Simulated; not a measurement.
# RbHO: the ¹⁷O central transition at 9.4 and 18.8 T

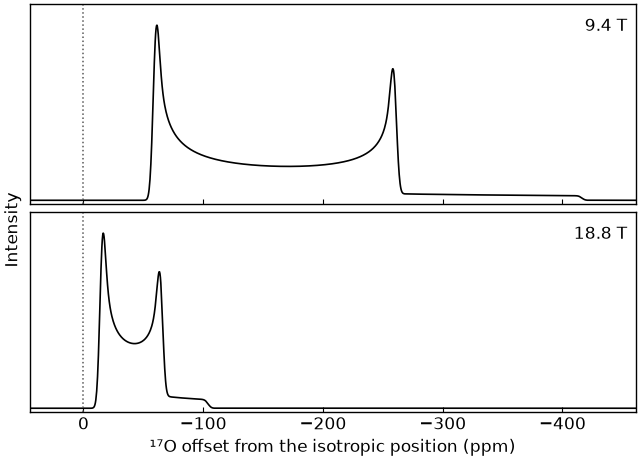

RbHO in the orthorhombic space group Pnma. The field gradients at the nuclei come from a PBEsol calculation by the program. ¹⁷O has spin 5/2. Drawn is its central transition under fast spinning, to second order in the quadrupolar coupling, with 5.0 ppm of broadening; dotted lines mark the isotropic shift.

| site | neighbours | atoms in the computed cell | C_Q (MHz) | η |
| --- | --- | --- | --- | --- |
| O | the oxygen of a hydroxyl group | 4 | 9.04 | 0.01 |

One site gives one such line: its steps and horns come from crystallites in all orientations, not from several sites. The second-order effect pulls the line to the right of its isotropic position, the centre of gravity of O by 166.5 ppm at 9.4 T and by 41.6 ppm at 18.8 T. In ppm it falls with the square of the field, so the width shrinks by the same factor, 4.0. Whether RbHO takes this structure at room conditions isn't tested here.

Run time: 3 s on 4 threads of Arm Neoverse V1, shared host (SCF and fields at the nuclei, PBEsol, RbHO, 12 atoms, k-mesh 4×6×3, cutoff 420 eV).
